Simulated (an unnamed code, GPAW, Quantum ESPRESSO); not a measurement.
# Bands by layer and vacuum level of monolayer H-WTe2, part 6 of 8

How far below the vacuum do the levels of monolayer H-WTe2 lie, and where along the normal do they sit?

unnamed code, Quantum ESPRESSO 7.5 and GPAW 26.7.0; DFT, LDA, plane-wave PAW, default files, scalar-relativistic (the session's first sound run).

So far. Step 4 (Bands by layer): The largest force component on a free atom is 0.124 eV/Å. The relaxation held a dispersion term that this run leaves out, so the two needn't agree; the term doesn't enter the levels.

## Step 10: Quantum ESPRESSO: bands

Level of this step: DFT, LDA, plane waves, ultrasoft GBRV pseudopotentials, scalar-relativistic (Quantum ESPRESSO).

The bands are solved at chosen points on the fixed potential, and their plane-wave coefficients give each state's share by layer.

File bands.in:

```
&control
  calculation = 'bands'
  prefix = 'pes'
  outdir = './tmp'
  pseudo_dir = './pp'
  verbosity = 'high'
/
&system
  ibrav = 0
  nat = 3
  ntyp = 2
  ecutwfc = 40.0
  ecutrho = 200.0
  occupations = 'smearing'
  nbnd = 21
  smearing = 'fd'
  degauss = 0.00147
/
&electrons
  conv_thr = 1.8e-08
  mixing_beta = 0.3
  electron_maxstep = 120
  mixing_mode = 'local-TF'
  diago_full_acc = .true.
/
ATOMIC_SPECIES
Te 127.6000 te_lda_v1.uspp.F.UPF
W 183.8400 w_lda_v1.2.uspp.F.UPF
CELL_PARAMETERS angstrom
 3.560595159 0.000000000 0.000000000
 -1.780297580 3.083565860 0.000000000
 0.000000000 0.000000000 18.586573576
ATOMIC_POSITIONS crystal
Te 0.333333333 0.666666667 0.594593096
W 0.000000000 -0.000000000 0.500000000
Te 0.333333333 0.666666667 0.405406904
K_POINTS crystal
48
 0.33333333 0.33333333 0.00000000 1
 0.31666667 0.31666667 0.00000000 1
 0.30000000 0.30000000 0.00000000 1
 0.28333333 0.28333333 0.00000000 1
 0.26666667 0.26666667 0.00000000 1
 0.25000000 0.25000000 0.00000000 1
 ! [... 40 more points ...]
 0.36666667 0.26666667 0.00000000 1
 0.35000000 0.30000000 0.00000000 1
```

On the command line:

```console
$ OMP_NUM_THREADS=1 mpirun -n 4 pw.x -nk 4 -in bands.in > bands.out
```

The log of the run:

```text
[banner, memory and clock lines left out]
Program PWSCF v.7.5 starts

          URL

     Atomic positions and unit cell read from directory:
     ./tmp/pes.save/

     Message from routine setup:
     using ibrav=0 with symmetry is DISCOURAGED, use correct ibrav instead

     G-vector sticks info

     bravais-lattice index     =            0
     lattice parameter (alat)  =       6.7285  a.u.
     unit-cell volume          =    1377.1199 (a.u.)^3
     number of atoms/cell      =            3
     number of atomic types    =            2
     number of electrons       =        26.00
     number of Kohn-Sham states=           21
     kinetic-energy cutoff     =      40.0000  Ry
     charge density cutoff     =     200.0000  Ry
     Exchange-correlation= SLA  PZ   NOGX NOGC
                           (   1   1   0   0   0   0   0)

     celldm(1)=   6.728550  celldm(2)=   0.000000  celldm(3)=   0.000000
     celldm(4)=   0.000000  celldm(5)=   0.000000  celldm(6)=   0.000000

     crystal axes: (cart. coord. in units of alat)
               a(1) = (   1.000000   0.000000   0.000000 )
               a(2) = (  -0.500000   0.866025   0.000000 )
               a(3) = (   0.000000   0.000000   5.220075 )

     reciprocal axes: (cart. coord. in units 2 pi/alat)
               b(1) = (  1.000000  0.577350 -0.000000 )
               b(2) = (  0.000000  1.154701  0.000000 )
               b(3) = (  0.000000 -0.000000  0.191568 )

     PseudoPot. # 1 for Te read from file:
     ./pp/te_lda_v1.uspp.F.UPF
     Pseudo is Ultrasoft + core correction, Zval =  6.0
     Generated by new atomic code, or converted to UPF format
     Using radial grid of  891 points,  5 beta functions with:
                l(1) =   0
                l(2) =   0
                l(3) =   1
                l(4) =   1
                l(5) =   2
     Q(r) pseudized with  6 coefficients,  rinner =    1.800   1.800   1.800
                                                       1.800   1.800

     PseudoPot. # 2 for W  read from file:
     ./pp/w_lda_v1.2.uspp.F.UPF
     Pseudo is Ultrasoft + core correction, Zval = 14.0
     Generated by new atomic code, or converted to UPF format
     Using radial grid of  923 points,  8 beta functions with:
                l(1) =   0
                l(2) =   0
                l(3) =   0
                l(4) =   1
                l(5) =   1
                l(6) =   2
                l(7) =   2
                l(8) =   3
     Q(r) pseudized with  6 coefficients,  rinner =    1.350   1.350   1.350
                                                       1.350   1.350   1.350
                                                       1.350

     atomic species   valence    mass     pseudopotential
     Te                6.00   127.60000     Te( 1.00)
     W                14.00   183.84000     W ( 1.00)

     12 Sym. Ops. (no inversion) found

                                    s                        frac. trans.

      isym =  1     identity

 cryst.   s( 1) = (     1          0          0      )
                  (     0          1          0      )
                  (     0          0          1      )

 cart.    s( 1) = (  1.0000000 -0.0000000  0.0000000 )
                  (  0.0000000  1.0000000  0.0000000 )
                  (  0.0000000  0.0000000  1.0000000 )

      isym =  2     180 deg rotation - cart. axis [0,1,0]

 cryst.   s( 2) = (    -1          0          0      )
                  (     1          1          0      )
                  (     0          0         -1      )

 cart.    s( 2) = ( -1.0000000 -0.0000000  0.0000000 )
                  (  0.0000000  1.0000000  0.0000000 )
                  (  0.0000000  0.0000000 -1.0000000 )

      isym =  3     120 deg rotation - cryst. axis [0,0,1]

 cryst.   s( 3) = (     0          1          0      )
                  (    -1         -1          0      )
                  (     0          0          1      )

 cart.    s( 3) = ( -0.5000000 -0.8660254  0.0000000 )
                  (  0.8660254 -0.5000000  0.0000000 )
                  (  0.0000000  0.0000000  1.0000000 )

      isym =  4     120 deg rotation - cryst. axis [0,0,-1]

 cryst.   s( 4) = (    -1         -1          0      )
                  (     1          0          0      )
                  (     0          0          1      )

 cart.    s( 4) = ( -0.5000000  0.8660254  0.0000000 )
                  ( -0.8660254 -0.5000000  0.0000000 )
                  (  0.0000000  0.0000000  1.0000000 )

      isym =  5     180 deg rotation - cryst. axis [1,-1,0]

 cryst.   s( 5) = (     0         -1          0      )
[...]
cart.    s( 5) = (  0.5000000 -0.8660254  0.0000000 )
[...]
isym =  6     180 deg rotation - cryst. axis [2,1,0]

 cryst.   s( 6) = (     1          1          0      )
[...]
cart.    s( 6) = (  0.5000000  0.8660254  0.0000000 )
[...]
isym =  7     inv. 180 deg rotation - cart. axis [0,0,1]

 cryst.   s( 7) = (     1          0          0      )
[...]
cart.    s( 7) = (  1.0000000 -0.0000000  0.0000000 )
[...]
isym =  8     inv. 180 deg rotation - cart. axis [1,0,0]

 cryst.   s( 8) = (    -1          0          0      )
[...]
cart.    s( 8) = ( -1.0000000 -0.0000000  0.0000000 )
[...]
isym =  9     inv.  60 deg rotation - cryst. axis [0,0,1]

 cryst.   s( 9) = (    -1         -1          0      )
[...]
cart.    s( 9) = ( -0.5000000  0.8660254  0.0000000 )
[...]
isym = 10     inv.  60 deg rotation - cryst. axis [0,0,-1]

 cryst.   s(10) = (     0          1          0      )
[...]
cart.    s(10) = ( -0.5000000 -0.8660254  0.0000000 )
[...]
isym = 11     inv. 180 deg rotation - cryst. axis [0,1,0]

 cryst.   s(11) = (     1          1          0      )
                  (     0         -1          0      )
                  (     0          0          1      )

 cart.    s(11) = (  0.5000000  0.8660254  0.0000000 )
                  (  0.8660254 -0.5000000  0.0000000 )
                  (  0.0000000  0.0000000  1.0000000 )

      isym = 12     inv. 180 deg rotation - cryst. axis [1,1,0]

 cryst.   s(12) = (     0         -1          0      )
                  (    -1          0          0      )
                  (     0          0          1      )

 cart.    s(12) = (  0.5000000 -0.8660254  0.0000000 )
                  ( -0.8660254 -0.5000000  0.0000000 )
                  (  0.0000000  0.0000000  1.0000000 )

   Cartesian axes

     site n.     atom                  positions (alat units)
[...]
k(   10) = (   0.1833333   0.3175426   0.0000000), wk =   0.0416667
        k(   11) = (   0.1666667   0.2886751   0.0000000), wk =   0.0416667
        k(   12) = (   0.1500000   0.2598076   0.0000000), wk =   0.0416667
        k(   13) = (   0.1333333   0.2309401   0.0000000), wk =   0.0416667
        k(   14) = (   0.1166667   0.2020726   0.0000000), wk =   0.0416667
        k(   15) = (   0.1000000   0.1732051   0.0000000), wk =   0.0416667
        k(   16) = (   0.0833333   0.1443376   0.0000000), wk =   0.0416667
[...]
cryst. coord.
[...]
k(   41) = (   0.4666667   0.0666667   0.0000000), wk =   0.0416667
        k(   42) = (   0.4500000   0.1000000   0.0000000), wk =   0.0416667
        k(   43) = (   0.4333333   0.1333333   0.0000000), wk =   0.0416667
        k(   44) = (   0.4166667   0.1666667   0.0000000), wk =   0.0416667
        k(   45) = (   0.4000000   0.2000000   0.0000000), wk =   0.0416667
        k(   46) = (   0.3833333   0.2333333   0.0000000), wk =   0.0416667
        k(   47) = (   0.3666667   0.2666667   0.0000000), wk =   0.0416667
        k(   48) = (   0.3500000   0.3000000   0.0000000), wk =   0.0416667

     Dense  grid:    65763 G-vectors     FFT dimensions: (  32,  32, 160)

     Smooth grid:    47187 G-vectors     FFT dimensions: (  27,  27, 144)

     The potential is recalculated from file :
     ./tmp/pes.save/charge-density

     negative rho (up, down):  6.650E-02 0.000E+00
     Starting wfcs are   21 randomized atomic wfcs

     Band Structure Calculation
     Davidson diagonalization with overlap

     Computing kpt #:     1  of    12 on this pool

     Computing kpt #:     2  of    12 on this pool

     Computing kpt #:     3  of    12 on this pool

     Computing kpt #:     4  of    12 on this pool

     Computing kpt #:     5  of    12 on this pool

     Computing kpt #:     6  of    12 on this pool

     Computing kpt #:     7  of    12 on this pool

     Computing kpt #:     8  of    12 on this pool

     Computing kpt #:     9  of    12 on this pool

     Computing kpt #:    10  of    12 on this pool

     Computing kpt #:    11  of    12 on this pool

     Computing kpt #:    12  of    12 on this pool

     ethr =  6.92E-11,  avg # of iterations = 47.8

     End of band structure calculation

          k = 0.3333 0.5774 0.0000 (  5907 PWs)   bands (ev):

   -73.4078 -37.6539 -37.6407 -37.5844 -10.2885  -9.9501  -4.5663  -4.3172
    -3.6225  -2.7276  -2.6304  -1.2473   0.5015   1.4408   2.7122   3.3917
     4.9295   5.0944   5.4302   7.6935   8.8589

          k = 0.3167 0.5485 0.0000 (  5889 PWs)   bands (ev):

   -73.4078 -37.6551 -37.6386 -37.5844 -10.3021  -9.9581  -4.6034  -4.3050
    -3.5538  -2.7285  -2.6276  -1.2356   0.4651   1.4903   2.7263   3.3326
     4.9049   5.0670   5.5369   7.6787   8.7361

          k = 0.3000 0.5196 0.0000 (  5893 PWs)   bands (ev):

   -73.4079 -37.6575 -37.6346 -37.5847 -10.3458  -9.9835  -4.6700  -4.2633
    -3.3916  -2.7334  -2.6216  -1.1985   0.3730   1.6205   2.7615   3.1610
     4.9282   4.9920   5.7582   7.6383   8.4359

          k = 0.2833 0.4907 0.0000 (  5897 PWs)   bands (ev):

   -73.4079 -37.6593 -37.6298 -37.5852 -10.4225 -10.0274  -4.7135  -4.1864
    -3.2022  -2.7324  -2.6136  -1.1356   0.2617   1.7916   2.8062   2.9199
     4.8853   5.0278   6.0333   7.5786   8.0828

          k = 0.2667 0.4619 0.0000 (  5897 PWs)   bands (ev):

   -73.4081 -37.6600 -37.6248 -37.5859 -10.5318 -10.0894  -4.7106  -4.0715
    -3.0724  -2.6705  -2.6017  -1.0505   0.1580   1.9674   2.6579   2.8484
     4.7667   5.1838   6.3475   7.5000   7.7329

          k = 0.2500 0.4330 0.0000 (  5885 PWs)   bands (ev):

   -73.4082 -37.6590 -37.6198 -37.5869 -10.6706 -10.1679  -4.6547  -3.9181
    -3.0782  -2.5823  -2.4884  -0.9491   0.0756   2.1150   2.4166   2.8761
     4.6547   5.3853   6.6857   7.3960   7.4147

          k = 0.2333 0.4041 0.0000 (  5875 PWs)   bands (ev):

   -73.4084 -37.6568 -37.6147 -37.5880 -10.8334 -10.2603  -4.5481  -3.7284
    -3.1693  -2.5510  -2.2454  -0.8387   0.0162   2.1272   2.3115   2.8800
     4.5633   5.6296   6.9121   7.2571   7.2636

          k = 0.2167 0.3753 0.0000 (  5867 PWs)   bands (ev):

   -73.4086 -37.6531 -37.6098 -37.5895 -11.0133 -10.3632  -4.3987  -3.5069
    -3.3006  -2.5034  -1.9890  -0.7265  -0.0278   1.9919   2.3699   2.8568
     4.4978   5.9109   6.7283   7.0811   7.5353

          k = 0.2000 0.3464 0.0000 (  5873 PWs)   bands (ev):

[...]
4.4543   6.1892   6.5131   6.8758   7.4533

          k = 0.1833 0.3175 0.0000 (  5883 PWs)   bands (ev):

[...]
4.4211   6.1576   6.6335   6.6542   7.2006

          k = 0.1667 0.2887 0.0000 (  5883 PWs)   bands (ev):

[...]
4.3846   5.9455   6.4282   6.8946   7.0119

          k = 0.1500 0.2598 0.0000 (  5891 PWs)   bands (ev):

[...]
4.3336   5.7359   6.2066   6.7196   7.2661

          k = 0.1333 0.2309 0.0000 (  5883 PWs)   bands (ev):

[...]
4.2619   5.5418   5.9963   6.5194   7.5106

          k = 0.1167 0.2021 0.0000 (  5873 PWs)   bands (ev):

[...]
4.1692   5.3655   5.8028   6.3373   7.6433

          k = 0.1000 0.1732 0.0000 (  5875 PWs)   bands (ev):

[...]
4.0603   5.2078   5.6302   6.1732   7.5296

          k = 0.0833 0.1443 0.0000 (  5867 PWs)   bands (ev):

[...]
3.9435   5.0678   5.4815   6.0241   7.2328

[...]
k = 0.4667 0.3464 0.0000 (  5896 PWs)   bands (ev):

[...]
4.0535   4.2162   6.7754   7.1420   7.5231

          k = 0.4500 0.3753 0.0000 (  5892 PWs)   bands (ev):

[...]
3.8280   4.2286   7.1768   7.3578   7.6884

          k = 0.4333 0.4041 0.0000 (  5884 PWs)   bands (ev):

[...]
3.9635   4.3679   7.3779   7.6110   7.7620

          k = 0.4167 0.4330 0.0000 (  5886 PWs)   bands (ev):

[...]
4.1584   4.5311   7.2735   7.4656   7.8806

          k = 0.4000 0.4619 0.0000 (  5890 PWs)   bands (ev):

   -73.4080 -37.6663 -37.6223 -37.5851 -10.4221 -10.0350  -5.0237  -4.2397
    -3.0955  -2.5100  -2.3461  -1.1566   0.2352   1.8683   2.9261   3.0522
     4.3482   4.6993   6.7845   7.5305   8.1271

          k = 0.3833 0.4907 0.0000 (  5903 PWs)   bands (ev):

   -73.4079 -37.6627 -37.6283 -37.5848 -10.3732 -10.0033  -4.8773  -4.2612
    -3.1839  -2.5942  -2.5696  -1.1844   0.3097   1.7321   2.8935   3.0798
     4.5320   4.8555   6.3180   7.5890   8.3592

          k = 0.3667 0.5196 0.0000 (  5901 PWs)   bands (ev):

   -73.4078 -37.6589 -37.6339 -37.5846 -10.3305  -9.9761  -4.7314  -4.2863
    -3.3671  -2.6992  -2.6073  -1.2139   0.3933   1.5964   2.7876   3.2268
     4.7080   4.9828   5.8983   7.6409   8.5781

          k = 0.3500 0.5485 0.0000 (  5897 PWs)   bands (ev):

   -73.4078 -37.6554 -37.6385 -37.5844 -10.3001  -9.9572  -4.6131  -4.3079
    -3.5483  -2.7248  -2.6257  -1.2376   0.4684   1.4863   2.7296   3.3431
     4.8613   5.0658   5.5681   7.6790   8.7671

     XML data file, pseudopotentials, collected wavefunctions

```

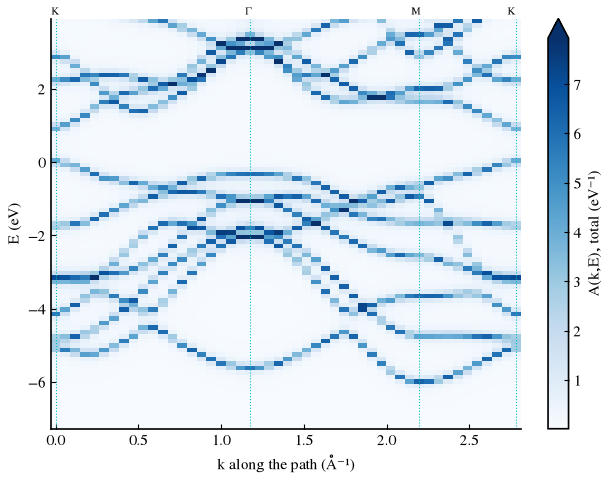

A(k,E), total over k along the path and E. Zero: valence-band maximum.

Peaks of A(k,E) at the labelled points: for each region the eleven nearest the zero at most, each over 6 % of that point's highest, and the highest may be left out; weight and spread sum the levels within three half widths or 0.3 eV, so near peaks share levels. Peaks of the spectral function, the first 40 of 76 rows:

```tsv
point	weight on	E (eV)	A (1/eV)	weight near the peak	rms spread of levels (eV)
K	total	-4.82	6.634	2	0.125
K	total	-4.12	6.293	1	0
K	total	-3.22	7.657	2	0.049
K	total	-3.14	7.787	2	0.049
K	total	-1.76	6.276	1	0
K	total	0	6.357	1	0
K	total	0.94	6.346	1	0
K	total	2.2	6.319	1	0
K	total	2.88	6.334	1	0
K	top	-4.82	1.684	0.533	0.124
K	top	-4.12	1.736	0.276	0
K	top	-3.22	2.188	0.646	0.048
K	top	-3.14	2.834	0.646	0.048
K	top	-1.76	1.677	0.267	0
K	top	0	0.62	0.097	0
K	top	2.2	1.579	0.251	0
K	top	2.88	0.629	0.098	0
K	middle	-4.82	1.003	0.263	0.123
K	middle	-4.12	1.152	0.183	0
K	middle	-3.24	2.215	0.382	0.028
K	middle	-1.76	1.249	0.199	0
K	middle	0	4.289	0.676	0
K	middle	0.94	4.275	0.675	0
K	middle	2.2	1.95	0.306	0
K	middle	2.88	4.026	0.639	0
Γ	total	-5.6	6.29	1	0
Γ	total	-2.04	12.93	3	0.119
Γ	total	-1.78	6.879	3	0.119
Γ	total	-1.04	12.54	2	0
Γ	total	-0.34	6.267	1	0
Γ	total	3.08	12.65	2	0
Γ	total	3.4	12.91	2	0
Γ	top	-5.6	1.484	0.236	0
Γ	top	-2.04	1.174	0.494	0.121
Γ	top	-1.78	2.086	0.494	0.121
Γ	top	-1.04	1.641	0.261	0
Γ	top	-0.34	1.129	0.18	0
Γ	top	3.08	3.884	0.613	0
Γ	top	3.4	4.202	0.652	0
Γ	middle	-5.6	2.456	0.391	0
```

Levels are drawn here with a half width of 0.05 eV, so heights of A(k,E) don't compare between steps with other widths.

(Part 6 of 8 ends here.)

[Logs are printed without paths, hosts, clocks, repeated set-up lines and the standing remarks that a program may print on its own settings, such as how far it seeks lower states.]

[Hosts, paths, dates, database ids (printed as entryN), source tags and the programs' standing remarks are cut or masked in the printed files.]

[Maps of the electrostatic potential energy from the unnamed code leave out the sawtooth potential of an applied field or a dipole correction, so their vacuum need not be flat; work functions include it.]
